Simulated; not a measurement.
# Electron–phonon coupling in LuH₂

LuH₂, cubic, space group Fm3̄m (No. 225); a = 4.958 Å. Computed with PBEsol: phonons by linear response on 3 × 3 × 3 wavevectors and couplings interpolated to a 16 × 16 × 16 mesh, at the computed lattice constants.

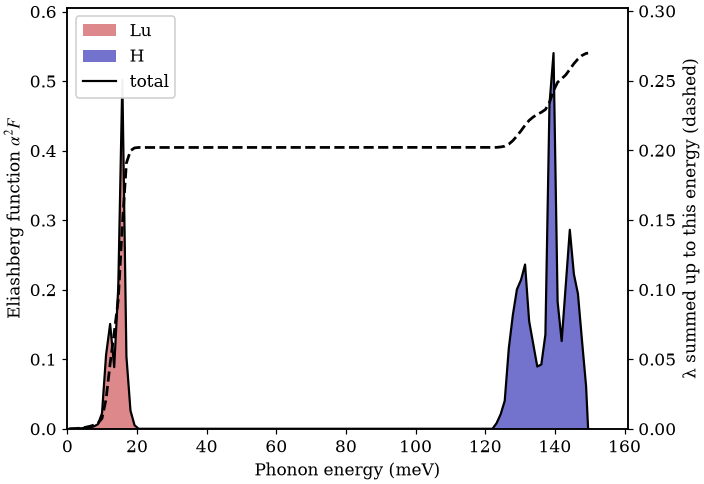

α²F counts the phonons at each energy, weighted by how strongly they scatter electrons at the Fermi level; λ is twice the integral of α²F(ω)/ω. The dashed line ends at λ = 0.27. Half of it comes from phonons under 15.5 meV, although α²F peaks at 139.6 meV: each phonon counts with one over its energy. Lu accounts for 75 % of λ. The logarithmic mean of the phonon energies, weighted by the coupling, is 24.8 meV. Halving the mesh of the coupling within this run changes λ by 2 %, so it is settled no better than that.

Run time: 2.5 min on 4 threads of Arm Neoverse V1, shared host (DFPT phonons and electron-phonon coupling, PBEsol, LuH2, 3 atoms, k-mesh 9×9×9, cutoff 420 eV, q-mesh 3×3×3, dense mesh 16×16×16).
